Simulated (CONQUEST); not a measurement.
# LiCu₂P₂: density-of-states run

System: LiCu₂P₂ (I4/mmm, 10 atoms in the cell).
Method: Kohn-Sham DFT of a periodic cell, PBEint, PseudoDojo NC PBE, no spin polarisation (CONQUEST 1.3).

The structure derives from an entry of the Crystallography Open Database.

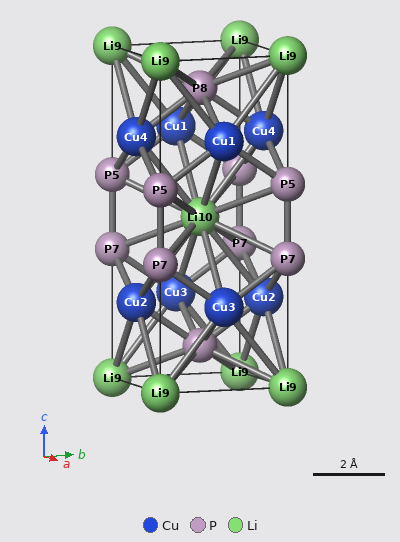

**Figure 1.** The structure as given in the input (ball-and-stick view of the cell of the calculation, seen slightly off an axis; atoms are numbered from 1 in the order of the input).

## Input
```
IO.Title LiCu2P2
IO.Coordinates coords.dat
IO.FractionalAtomicCoords T
IO.Iprint 2
IO.Iprint_init 1
General.NumberOfSpecies 3
General.PseudopotentialType hamann
General.FunctionalType -60062
General.DifferentFunctional T
AtomMove.TypeOfRun static
AtomMove.FullStress T
Grid.GridCutoff 100
DM.SolutionMethod diagon
Diag.MPMesh T
Diag.GammaCentred T
Diag.MPMeshX 7
Diag.MPMeshY 7
Diag.MPMeshZ 3
Diag.kT 0.00183747
minE.SCTolerance 1e-6
SC.MaxIters 100
IO.AtomChargeOutput T
IO.writeDOS T
IO.write_proj_DOS T
%block ChemicalSpeciesLabel
1 63.550 Cu
2 30.970 P
3 6.940 Li
%endblock
```

Run on 1 thread of Intel Xeon (Sapphire Rapids), 16 GiB of memory available, shared host.

Launch command:
```bash
Conquest, then PostProcessCQ with the Process lines added to Conquest_input
```

## What the program printed
```
Simulation cell dimensions:     7.3454 a0 x     7.3454 a0 x    18.0469 a0

      Atomic coordinates (a0)
         Atom         X         Y         Z  Species
            1    0.0000    3.6727   13.5352        1
            2    3.6727    0.0000    4.5117        1
            3    0.0000    3.6727    4.5117        1
            4    3.6727    0.0000   13.5352        1
            5    0.0000    0.0000   11.0447        2
            6    3.6727    3.6727    2.0213        2
            7    0.0000    0.0000    7.0022        2
            8    3.6727    3.6727   16.0256        2
            9    0.0000    0.0000    0.0000        3
           10    3.6727    3.6727    9.0234        3

         Monkhorst-Pack mesh:   7 x   7 x   3 gamma-centred
        This calculation includes non-local pseudopotentials,
         with a maximum core radius of     10.08002921

    Job title: LiCu2P2
    Job to be run: static calculation

    Ground state search:
      Support functions represented with PAO basis
      1:1 PAO to SF mapping
      Non-spin-polarised electrons
      Solving for the K matrix using diagonalisation
      Using Fermi-Dirac smearing

    Integration grid size:     36 x   36 x   96

    Integration grid spacing:  0.204 a0 x 0.204 a0 x 0.188 a0

    Number of species:  3
    --------------------------------------------------------
    |   #  mass (au)  Charge (e)  SF Rad (a0)  NSF  Label  |
    --------------------------------------------------------
    |   1     63.550      19.000        7.345   13  Cu     |
    |   2     30.970       5.000        6.937    9  P      |
    |   3      6.940       3.000       10.406    5  Li     |
    --------------------------------------------------------
          SCF tolerance:                 0.00000100
          SCF iterations:               100

    LibXC version:  6. 2. 2
    Using the GGA functional PBE for hybrid interfaces
    Using the GGA functional PBE for hybrid interfaces

           radial cut-off to be used is taken to be max PAO cut-off radius for this species:    7.116190

           greatest ang. mom. for making density from PAOs:  2

           radial cut-off to be used is taken to be max PAO cut-off radius for this species:    6.725484

           greatest ang. mom. for making density from PAOs:  2

           radial cut-off to be used is taken to be max PAO cut-off radius for this species:   10.080029

           greatest ang. mom. for making density from PAOs:  1
    Minimum blocs/proc is     1944. Maximum blocs/proc is     1944
    set_atom_dens: In set_atomic_density, electrons :     102.000000000000
 matrix_size & matrix_size_padH =           98          98

    Screened ion int: energy:    -681.359706286275 Ha

    new_SC_potl: Starting.  Tolerance:  0.10000E-05

    PulayMixSC: Starting Pulay mixing, A_up =  0.500 A_dn =  0.500
    PulayMixSC: Spin non-polarised calculation.
          Harris-Foulkes Energy            :      -799.857725406121631 Ha
          GroundState Energy (E-(1/2)TS)   :      -799.858093703533768 Ha
          Free Energy (E-TS)               :      -799.858462000945906 Ha
          DFT Total Energy                 :      -798.102193135937341 Ha
          Total number of electrons        :       101.999999999999901
    PulayMixSC: Pulay iteration     1 residual:              0.58956E-02
          Harris-Foulkes Energy            :      -800.037817426865445 Ha
          GroundState Energy (E-(1/2)TS)   :      -800.038030940689396 Ha
          Free Energy (E-TS)               :      -800.038244454513233 Ha
          DFT Total Energy                 :      -798.655252591526732 Ha
          Total number of electrons        :       102.000037021207518
    PulayMixSC: Pulay iteration     2 residual:              0.41153E-02
          Harris-Foulkes Energy            :      -799.550668060992166 Ha
          GroundState Energy (E-(1/2)TS)   :      -799.550917677618713 Ha
          Free Energy (E-TS)               :      -799.551167294245261 Ha
          DFT Total Energy                 :      -799.507158883288980 Ha
          Total number of electrons        :       102.000049028250686
    PulayMixSC: Pulay iteration     3 residual:              0.10361E-02
          Harris-Foulkes Energy            :      -799.537120287409039 Ha
          GroundState Energy (E-(1/2)TS)   :      -799.537375335048978 Ha
          Free Energy (E-TS)               :      -799.537630382688803 Ha
          DFT Total Energy                 :      -799.527982618881424 Ha
          Total number of electrons        :       102.000060250682651
    PulayMixSC: Pulay iteration     4 residual:              0.42488E-03
          Harris-Foulkes Energy            :      -799.536067326147304 Ha
          GroundState Energy (E-(1/2)TS)   :      -799.536296615103424 Ha
          Free Energy (E-TS)               :      -799.536525904059431 Ha
          DFT Total Energy                 :      -799.530229647089641 Ha
          Total number of electrons        :       102.000075346445001
    PulayMixSC: Pulay iteration     5 residual:              0.32974E-03
          Harris-Foulkes Energy            :      -799.534461472725411 Ha
          GroundState Energy (E-(1/2)TS)   :      -799.534701397382037 Ha
          Free Energy (E-TS)               :      -799.534941322038549 Ha
          DFT Total Energy                 :      -799.534459262686823 Ha
          Total number of electrons        :       102.000078899995387
    PulayMixSC: Pulay iteration     6 residual:              0.95531E-05
          Harris-Foulkes Energy            :      -799.534460373357433 Ha
          GroundState Energy (E-(1/2)TS)   :      -799.534700725136418 Ha
          Free Energy (E-TS)               :      -799.534941076915402 Ha
          DFT Total Energy                 :      -799.534456767045185 Ha
          Total number of electrons        :       102.000078784721964
    PulayMixSC: Pulay iteration     7 residual:              0.89658E-05
          Harris-Foulkes Energy            :      -799.534459935839095 Ha
          GroundState Energy (E-(1/2)TS)   :      -799.534700002817431 Ha
          Free Energy (E-TS)               :      -799.534940069795766 Ha
          DFT Total Energy                 :      -799.534459925314081 Ha
          Total number of electrons        :       102.000077944567465
    PulayMixSC: Pulay iteration     8 residual:              0.45736E-06
    PulayMixSC: Reached SCF tolerance of  0.45736E-06 after      8 iterations
      | Number of electrons      =       102.000078
      |* band energy as 2Tr[K.H] =      -134.021616897931864 Ha
      |  screened ion-ion energy =      -681.359706286275241 Ha
      |  Ha correction           =        10.605743211193149 Ha
      |  XC correction           =         5.241179793542972 Ha
      | GS Energy as E-(1/2)TS   =      -799.534700002817431 Ha
      | Free Energy as E-TS      =      -799.534940069795766 Ha
      |* Harris-Foulkes energy   =      -799.534459935839095 Ha
      |* DFT total energy        =      -799.534459925314081 Ha
      |  estimated accuracy      =        -0.000000010525014 Ha
    get_E_and_F: Change in energy during last step of electronic optimisation:  0.43752E-06

    BIBLIOGRAPHY: Please consider citing the following references in the conquest.bib file

    CONQUEST:         Bowler2002pt, Miyazaki2004, Nakata2020
    Basis:            Bowler2019
    DM:               Bowler:2006xr
    Pseudopotentials: Hamann2013, Bowler2019
    XC references from LibXC:

    Warnings written to file Conquest_warnings; please check
```

## File coords.dat
```
    7.3453654464     0.0000000000     0.0000000000
    0.0000000000     7.3453654464     0.0000000000
    0.0000000000     0.0000000000    18.0468844902
10
  0.0000000000   0.5000000000   0.7500000000 1 T T T
  0.5000000000   0.0000000000   0.2500000000 1 T T T
  0.0000000000   0.5000000000   0.2500000000 1 T T T
  0.5000000000   0.0000000000   0.7500000000 1 T T T
  0.0000000000   0.0000000000   0.6120000000 2 T T T
  0.5000000000   0.5000000000   0.1120000000 2 T T T
  0.0000000000   0.0000000000   0.3880000000 2 T T T
  0.5000000000   0.5000000000   0.8880000000 2 T T T
  0.0000000000   0.0000000000   0.0000000000 3 T T T
  0.5000000000   0.5000000000   0.5000000000 3 T T T
```

## File PostProcessCQ.log
```
CONQUEST charge density conversion and STM image simulation

D. R. Bowler (UCL) and A. Nakata (NIMS)

  Creating projected density of states (pDOS); also generating DOS

  Calculating density of states (DOS)
    Reading k-points from eigenvalues file, not setting from input file
    Fermi level:     -0.18922 Ha   (=    -5.149 eV)
  Reading bands between   -0.100E+13Ha and    0.100E+13Ha
  Bands     1 to    98 were written out by CONQUEST
  DOS lower limit set by user:     -0.63920 Ha
  DOS upper limit set by user:      0.16080 Ha
  Sigma set by user:     0.002000 Ha
  Dividing DOS into   301 bins of width     0.002720 Ha
 iDOS_low is    20.000000033999502
  DOS between      -0.647 Ha and Ef integrates to       62.000 electrons
  DOS between      -0.647 Ha and       0.169 Ha integrates to       98.083 electrons

  Calculating projected density of states (DOS)
    Resolving in l
    Producing pDOS for all atoms in cell
  Opening block file: hilbert_make_blk.dat
  Original run on        1 processors
  Results of integrating pDOS between      -0.647 and       0.169 Ha (electrons per atom).
       Atom       Total        l=0        l=1        l=2
          1      10.886      0.477      0.791      9.619
          2      10.886      0.477      0.791      9.619
          3      10.886      0.477      0.791      9.619
          4      10.886      0.477      0.791      9.619
          5       4.541      0.748      3.410      0.384
          6       4.541      0.748      3.410      0.384
          7       4.541      0.748      3.410      0.384
          8       4.541      0.748      3.410      0.384
          9       0.145      0.018      0.127      0.000
         10       0.145      0.018      0.127      0.000
  Integrated pDOS:      62.000 electrons
```

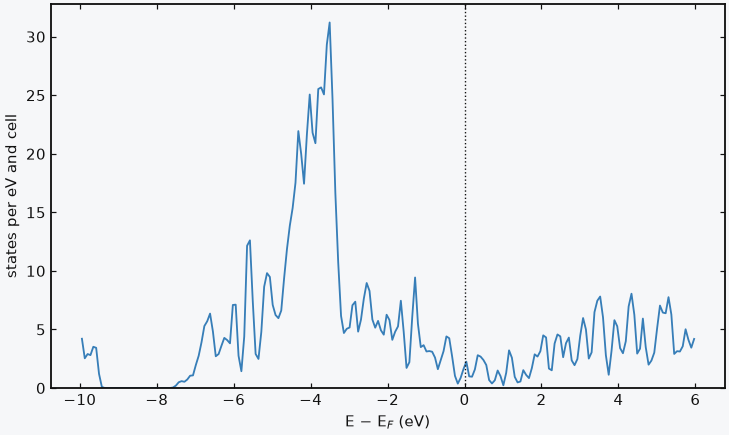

**Figure 2.** Density of states from the levels on the mesh of the run, whose fine structure reflects that mesh, with energies from the Fermi level of the run. At the top of the window the curve may fall because the computed bands end.

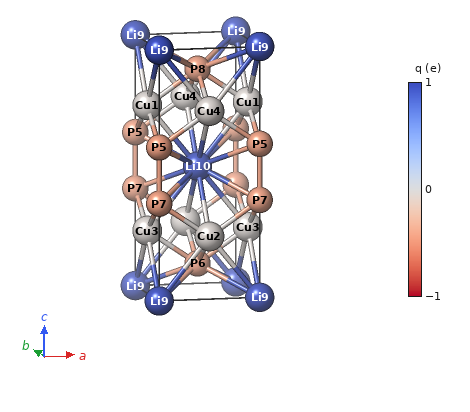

**Figure 3.** Mulliken charges, as the colour of each atom (ball-and-stick view of the cell of the calculation, seen slightly off an axis; atoms are numbered from 1 in the order of the input). By element: Cu −0.03, P −0.45 and Li +0.97 e.

## Results in brief

```tsv
quantity	value
outcome	converged
space group (tolerance 0.01 Å)	I4/mmm (139)
electrons treated	102
free energy	−21756.4541 eV
Fermi energy of the self-consistent step	−5.149 eV
gap on the k-point mesh	none (metallic)
wall time	95 s
peak memory	0.81 GiB
```

Further notes kept with the run: read_and_write: Functional in input file differs to pseudopotential but proceeding: -60062 101. Points of doubt noted for this run: potential of other functional; small atomic basis.
